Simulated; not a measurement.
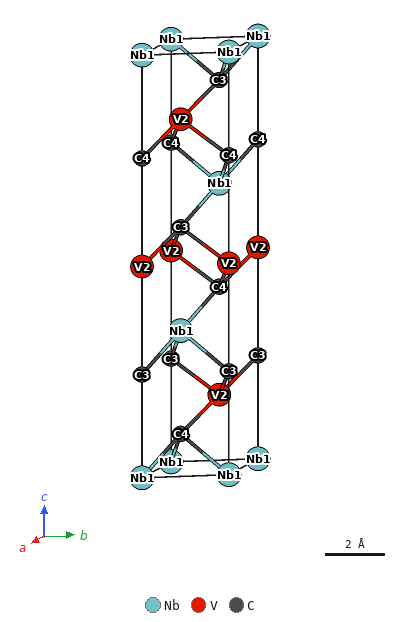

**Figure 1.** The input geometry of run A (ball-and-stick view of the cell 3 times as large as that of the calculation, set on its symmetry axes, seen slightly off an axis; atoms are numbered from 1 in the order of the input). An atom can appear more than once, as a periodic image. Near neighbours in the periodic cell (some may lie outside the picture): Nb has 6 C at 2.18 Å; V has 6 C at 2.09 Å; C has 3 Nb at 2.18 Å and 3 V at 2.09 Å.

**What a change does: single-point calculation on NbVC$_{2}$**

System: NbVC$_{2}$ (4 atoms in the cell).
Method of run A: Kohn-Sham DFT of a periodic cell, PBEsol, all-electron LAPW, scalar-relativistic, spin-polarised.

The structure derives from a Materials Project entry. Text and figures count atoms from 1; the logs count them from 0 in places.

### The input, run A
```yaml
crystal:
  lattice:
    - [1.5117283949, 0.8727967957, 4.9052797829]
    - [-1.5117283949, 0.8727967957, 4.9052797829]
    - [0.0, -1.7455935914, 4.9052797829]
  atoms:
    - { symbol: Nb, position: [0.0, 0.0, 0.0] }
    - { symbol: V, position: [0.5, 0.5, 0.5], spin: 2.0 }
    - { symbol: C, position: [0.244425, 0.244425, 0.244425] }
    - { symbol: C, position: [0.755575, 0.755575, 0.755575] }
kpoints:
  mp_grid: { grid: [10, 10, 10] }
scf:
  occupations: { method: fermi_dirac, width: 0.05 }
hamiltonian:
  xc: pbesol
  pseudopotentials: { kind: all_electron, lapw: { basis_error: 0.001 } }
magnetization:
  spin_polarized: true
output:
  forces: true
  stress: true
  eigenvalues: true
```

Command:
```bash
dft run input.yaml --threads 4 --pin off --max-ram 12288MiB --backend cpu --events-out ev --progress --plain --runs-dir out
```

Hardware: 4 threads of Arm Neoverse V1, 24 GiB of memory available, shared host.

### Output, shortened to warnings, some set-up lines, iterations and results (run A)
```
WARN: the starting moments were not kept: the SCF closed with an absolute magnetisation of 3.5e-6 μB, where they sum to 2 μB in size (1 site). That is at most 0.1 of that sum. Measured as dr2_m measures the in/out step, that magnetisation stands 1.1e-12 eV from none, at or under the dr2_threshold of 1.0e-7 eV: it is no larger than a step whose dr2_m would equal this threshold. The system may hold …
Basis set: ecut = 329.7565264362444 eV, 537 PW (Γ), FFT grids on a1−a3, a2−a3, a3, exchange–correlation at level 2
Symmetry: 12 space group operations
k-points: 116 of 1000
Initial density: superposition of atomic densities (chi_scale 0.1, normalization cell, long waves kept (reshape's long-wave potential 0.02 eV rms))
[...]
SCF iter   1: F=—  HF=-131766.729041 eV  |F-HF|=—  |Δ(HF+E_count)|=         —  Δρ=9.58e-2 (↑9.58e-2 ↓9.08e-2)  dr2=1.78e1  dr2_m=5.94e-1  M=0.358 μB ∫|m|=0.455 μB  β_m=0.30  …
SCF iter   2: F=—  HF=-131762.580931 eV  |F-HF|=—  |Δ(HF+E_count)|=    4.15e0  Δρ=5.55e-2 (↑5.37e-2 ↓5.55e-2)  dr2=5.96e0  dr2_m=3.57e-1  M=0.225 μB ∫|m|=0.349 μB  β_m=0.45  …
SCF iter   3: F=—  HF=-131761.259508 eV  |F-HF|=—  |Δ(HF+E_count)|=    1.32e0  Δρ=2.15e-2 (↑2.15e-2 ↓1.61e-2)  dr2=3.52e-1  dr2_m=7.06e-2  M=0.095 μB ∫|m|=0.193 μB  β_m=0.58  …
SCF iter   4: F=—  HF=-131761.286091 eV  |F-HF|=—  |Δ(HF+E_count)|=         —  Δρ=1.17e-2 (↑8.09e-3 ↓1.17e-2)  dr2=3.43e-1  dr2_m=8.01e-3  M=0.044 μB ∫|m|=0.097 μB  β_m=0.56  …
SCF iter   5: F=—  HF=-131761.231959 eV  |F-HF|=—  |Δ(HF+E_count)|=   5.41e-2  Δρ=2.47e-3 (↑2.47e-3 ↓2.10e-3)  dr2=9.84e-3  dr2_m=1.41e-4  M=0.005 μB ∫|m|=0.031 μB  β_m=0.70  …
SCF iter   6: F=—  HF=-131761.232780 eV  |F-HF|=—  |Δ(HF+E_count)|=   8.21e-4  Δρ=7.41e-4 (↑7.30e-4 ↓7.41e-4)  dr2=8.26e-4  dr2_m=2.20e-5  M=-0.000 μB ∫|m|=0.007 μB  β_m=0.79 …
SCF iter   7: F=—  HF=-131761.232845 eV  |F-HF|=—  |Δ(HF+E_count)|=   6.50e-5  Δρ=2.90e-4 (↑2.90e-4 ↓2.88e-4)  dr2=2.49e-4  dr2_m=2.67e-7  M=-0.000 μB ∫|m|=0.000 μB  β_m=0.87 …
SCF iter   8: F=—  HF=-131761.232792 eV  |F-HF|=—  |Δ(HF+E_count)|=   5.29e-5  Δρ=7.90e-5 (↑7.19e-5 ↓7.90e-5)  dr2=9.36e-6  dr2_m=2.75e-8  M=-0.000 μB ∫|m|=0.000 μB  β_m=0.84 …
SCF iter   9: F=—  HF=-131761.232788 eV  |F-HF|=—  |Δ(HF+E_count)|=   3.45e-6  Δρ=3.48e-5 (↑3.43e-5 ↓3.48e-5)  dr2=3.54e-6  dr2_m=2.01e-8  M=-0.000 μB ∫|m|=0.000 μB  β_m=0.92 …
SCF iter  10: F=—  HF=-131761.232788 eV  |F-HF|=—  |Δ(HF+E_count)|=   3.76e-7  Δρ=8.14e-6 (↑8.14e-6 ↓8.10e-6)  dr2=1.60e-7  dr2_m=1.24e-9  M=0.000 μB ∫|m|=0.000 μB  β_m=0.87  …
SCF iter  11: F=—  HF=-131761.232788 eV  |F-HF|=—  |Δ(HF+E_count)|=   4.56e-8  Δρ=2.13e-6 (↑1.99e-6 ↓2.13e-6)  dr2=5.08e-9  dr2_m=6.18e-11  M=0.000 μB ∫|m|=0.000 μB  β_m=0.88 …
SCF iter  12: F=-131761.232788 eV  HF=-131761.232788 eV  |F-HF|=5.94e-9  |Δ(HF+E_count)|=   1.05e-9  Δρ=1.19e-6 (↑1.19e-6 ↓1.18e-6)  dr2=6.03e-9  dr2_m=3.64e-12  M=0.000 μB …
SCF 1 converged in 12 iterations: F = -131761.232788 eV  dr2 = 6.03e-9
WARN: the starting moments were not kept: the SCF closed with an absolute magnetisation of 3.5e-6 μB, where they sum to 2 μB in size (1 site). That is at most 0.1 of that sum. Measured as dr2_m measures the in/out step, that magnetisation stands 1.1e-12 eV from none, at or under the dr2_threshold …
SCF converged after 12 iterations
Magnetization: 0.0000 μB (31.0000 up, 31.0000 down)
Absolute magnetization: 0.0000 μB (∫|ρ↑−ρ↓|)
Spin contamination: 0.0000 ħ² per cell (⟨S²⟩ above its minimum at these occupations)
Per-site moments (μB) at R_I (Å): [(-2.871755810929244e-7, 1.1746703523585202), (-1.813339114420387e-7, 1.1746703523585202), (8.719803421541883e-7, 0.9125458822409929), (8.719803421541883e-7, 0.9125458822409929)]
Free energy (F): -131761.232788 eV
Harris-Foulkes:  -131761.232788 eV  (|F-HF|=5.94e-9)
Internal energy: -131761.220076 eV  (E = F + TS)
E sigma→0 (E₀):  -131761.226432 eV
Entropy (-TS):   -0.012711 eV (-3.178 meV/atom)
Fermi energy:    20.050500 eV
--- Per-component energies (eV) ---
  E_band       = -8423.023282
  E_kinetic    = 135612.346665
  E_xc         = -4678.874006
  E_electrostatic = -262694.692736  (all electrons and nuclei)
  E_smearing   = -0.012711  (= −TS)
  E_closure    = 0.000000  (closes the sum)
[...]
```

For run B the input was changed thus:
```diff
-    - [1.5117283949, 0.8727967957, 4.9052797829]
-    - [-1.5117283949, 0.8727967957, 4.9052797829]
-    - [0.0, -1.7455935914, 4.9052797829]
+    - [1.5635397702, 0.9027101072, 5.0733981384]
+    - [-1.5635397702, 0.9027101072, 5.0733981384]
+    - [0.0, -1.8054202144, 5.0733981384]
```

Predict how the results change.

With the same functional and potentials, run B lies 59.1 meV per atom higher. The pressure goes from 6.43 to −22.19 GPa. The largest force goes from 0.002 to 0.284 eV/Å. The volume per atom goes from 9.71 to 10.74 Å³. The SCF takes 13 iterations against 12. The plane waves at Γ go from 537 to 525.

### Output, shortened to warnings, some set-up lines, iterations and results (run B)
```
WARN: the starting moments were not kept: the SCF closed with an absolute magnetisation of 5.4e-6 μB, where they sum to 2 μB in size (1 site). That is at most 0.1 of that sum. Measured as dr2_m measures the in/out step, that magnetisation stands 3.8e-12 eV from none, at or under the dr2_threshold of 1.0e-7 eV: it is no larger than a step whose dr2_m would equal this threshold. The system may hold …
Basis set: ecut = 307.84435425917616 eV, 525 PW (Γ), FFT grids on a1−a3, a2−a3, a3, exchange–correlation at level 2
Symmetry: 12 space group operations
k-points: 116 of 1000
Initial density: superposition of atomic densities (chi_scale 0.1, normalization cell, long waves kept (reshape's long-wave potential 0.04 eV rms))
[...]
SCF iter   1: F=—  HF=-131766.525662 eV  |F-HF|=—  |Δ(HF+E_count)|=         —  Δρ=8.69e-2 (↑8.69e-2 ↓8.37e-2)  dr2=1.87e1  dr2_m=4.69e-1  M=0.466 μB ∫|m|=0.594 μB  β_m=0.30  …
SCF iter   2: F=—  HF=-131762.153812 eV  |F-HF|=—  |Δ(HF+E_count)|=    4.37e0  Δρ=4.89e-2 (↑4.64e-2 ↓4.89e-2)  dr2=5.62e0  dr2_m=2.91e-1  M=0.316 μB ∫|m|=0.486 μB  β_m=0.43  …
SCF iter   3: F=—  HF=-131761.010441 eV  |F-HF|=—  |Δ(HF+E_count)|=    1.14e0  Δρ=2.09e-2 (↑2.09e-2 ↓1.53e-2)  dr2=3.28e-1  dr2_m=7.97e-2  M=0.153 μB ∫|m|=0.309 μB  β_m=0.59  …
SCF iter   4: F=—  HF=-131761.063571 eV  |F-HF|=—  |Δ(HF+E_count)|=         —  Δρ=1.30e-2 (↑8.86e-3 ↓1.30e-2)  dr2=4.56e-1  dr2_m=1.33e-2  M=0.090 μB ∫|m|=0.187 μB  β_m=0.59  …
SCF iter   5: F=—  HF=-131760.995466 eV  |F-HF|=—  |Δ(HF+E_count)|=   6.81e-2  Δρ=2.48e-3 (↑2.48e-3 ↓1.67e-3)  dr2=7.03e-3  dr2_m=3.67e-4  M=0.019 μB ∫|m|=0.071 μB  β_m=0.66  …
SCF iter   6: F=—  HF=-131760.996283 eV  |F-HF|=—  |Δ(HF+E_count)|=   8.17e-4  Δρ=8.61e-4 (↑8.02e-4 ↓8.61e-4)  dr2=6.35e-4  dr2_m=7.39e-5  M=0.007 μB ∫|m|=0.032 μB  β_m=0.78  …
SCF iter   7: F=—  HF=-131760.996554 eV  |F-HF|=—  |Δ(HF+E_count)|=   2.71e-4  Δρ=3.59e-4 (↑3.30e-4 ↓3.59e-4)  dr2=4.04e-4  dr2_m=7.94e-6  M=0.002 μB ∫|m|=0.010 μB  β_m=0.89  …
SCF iter   8: F=—  HF=-131760.996487 eV  |F-HF|=—  |Δ(HF+E_count)|=   6.68e-5  Δρ=1.07e-4 (↑1.07e-4 ↓9.34e-5)  dr2=2.09e-5  dr2_m=5.89e-7  M=0.000 μB ∫|m|=0.002 μB  β_m=0.83  …
SCF iter   9: F=—  HF=-131760.996477 eV  |F-HF|=—  |Δ(HF+E_count)|=   1.02e-5  Δρ=6.74e-5 (↑6.74e-5 ↓6.30e-5)  dr2=1.76e-5  dr2_m=1.14e-8  M=0.000 μB ∫|m|=0.000 μB  β_m=0.91  …
SCF iter  10: F=—  HF=-131760.996474 eV  |F-HF|=—  |Δ(HF+E_count)|=   2.83e-6  Δρ=9.38e-6 (↑9.38e-6 ↓6.90e-6)  dr2=1.66e-7  dr2_m=2.90e-9  M=0.000 μB ∫|m|=0.000 μB  β_m=0.81  …
SCF iter  11: F=—  HF=-131760.996474 eV  |F-HF|=—  |Δ(HF+E_count)|=   9.50e-8  Δρ=5.32e-6 (↑5.32e-6 ↓4.73e-6)  dr2=8.99e-8  dr2_m=3.91e-10  M=0.000 μB ∫|m|=0.000 μB  β_m=0.90 …
SCF iter  12: F=—  HF=-131760.996474 eV  |F-HF|=—  |Δ(HF+E_count)|=   1.08e-8  Δρ=1.39e-6 (↑1.39e-6 ↓1.36e-6)  dr2=7.74e-9  dr2_m=5.98e-12  M=0.000 μB ∫|m|=0.000 μB  β_m=0.95 …
SCF iter  13: F=-131760.996474 eV  HF=-131760.996474 eV  |F-HF|=2.91e-10  |Δ(HF+E_count)|=   1.19e-9  Δρ=2.14e-7 (↑1.66e-7 ↓2.14e-7)  dr2=5.61e-11  dr2_m=7.71e-13  M=0.000 μB …
SCF 1 converged in 13 iterations: F = -131760.996474 eV  dr2 = 5.61e-11
WARN: the starting moments were not kept: the SCF closed with an absolute magnetisation of 5.4e-6 μB, where they sum to 2 μB in size (1 site). That is at most 0.1 of that sum. Measured as dr2_m measures the in/out step, that magnetisation stands 3.8e-12 eV from none, at or under the dr2_threshold …
SCF converged after 13 iterations
Magnetization: 0.0000 μB (28.0000 up, 28.0000 down)
Absolute magnetization: 0.0000 μB (∫|ρ↑−ρ↓|)
Spin contamination: 0.0000 ħ² per cell (⟨S²⟩ above its minimum at these occupations)
Per-site moments (μB) at R_I (Å): [(-6.256389362135906e-7, 1.2117821319149968), (3.3464795592408336e-6, 1.2115913753946428), (-3.811384399199369e-7, 0.9471598942351195), (-3.811384399199369e-7, 0.9471598942351195)]
Free energy (F): -131760.996474 eV
Harris-Foulkes:  -131760.996474 eV  (|F-HF|=2.91e-10)
Internal energy: -131760.981724 eV  (E = F + TS)
E sigma→0 (E₀):  -131760.989099 eV
Entropy (-TS):   -0.014750 eV (-3.688 meV/atom)
Fermi energy:    17.855688 eV
--- Per-component energies (eV) ---
  E_band       = -5684.124310
  E_kinetic    = 135589.870138
  E_xc         = -4673.319604
  E_electrostatic = -262677.532257  (all electrons and nuclei)
  E_smearing   = -0.014750  (= −TS)
  E_closure    = 0.000000  (closes the sum)
[...]
```

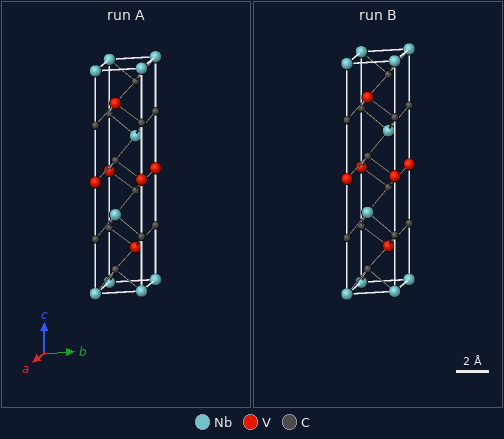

**Figure 2.** The two input geometries at one scale (ball-and-stick view of the cell 3 times as large as that of the calculation, set on its symmetry axes, seen slightly off an axis). The atoms keep their places relative to the cell (all moves are under 0.005 Å). The volume changes by +10.6 %, with a = b 3.023 → 3.127 Å (+3.4 %), c 14.716 → 15.220 Å (+3.4 %). Among the contacts that change: C–Nb 2.181 → 2.256 Å, C–V 2.087 → 2.159 Å.

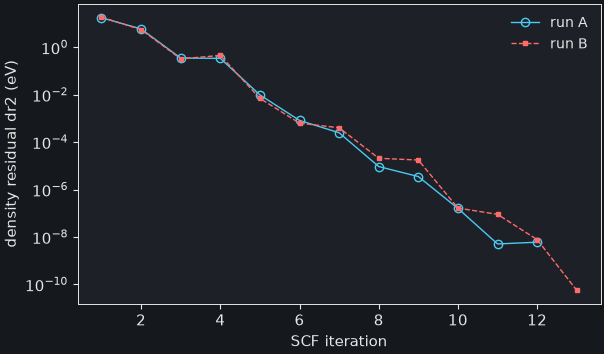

**Figure 3.** Convergence of the two runs: density residual dr2 against the SCF iteration. Run A takes 12 iterations in all, and run B takes 13.

### The two runs side by side

| quantity | run A | run B |
| --- | --- | --- |
| outcome | converged | converged |
| free energy per atom (eV) | −32940.3082 | −32940.2491 |
| energy per atom, smearing taken to zero (eV) | −32940.3066 | −32940.2473 |
| gap on the mesh (eV) | 0.00 | 0.00 |
| net moment of the cell (μB) | 0.00 | 0.00 |
| absolute moment of the cell (μB) | 0.00 | 0.00 |
| pressure (GPa) | 6.43 | −22.19 |
| volume per atom (Å³) | 9.71 | 10.74 |
| largest force (eV/Å) | 0.002 | 0.284 |
| SCF iterations | 12 | 13 |
| irreducible k-points | 116 | 116 |
| plane waves at Γ | 537 | 525 |
| wall time (shared host) | 41 s | 43 s |

For both runs: Warnings: some starting moments were not kept. For run A: The cell is under a pressure of 6.4 GPa at this level, so it is not at its equilibrium volume. For run B: The cell is under a tension of 22 GPa at this level, so it is not at its equilibrium volume.
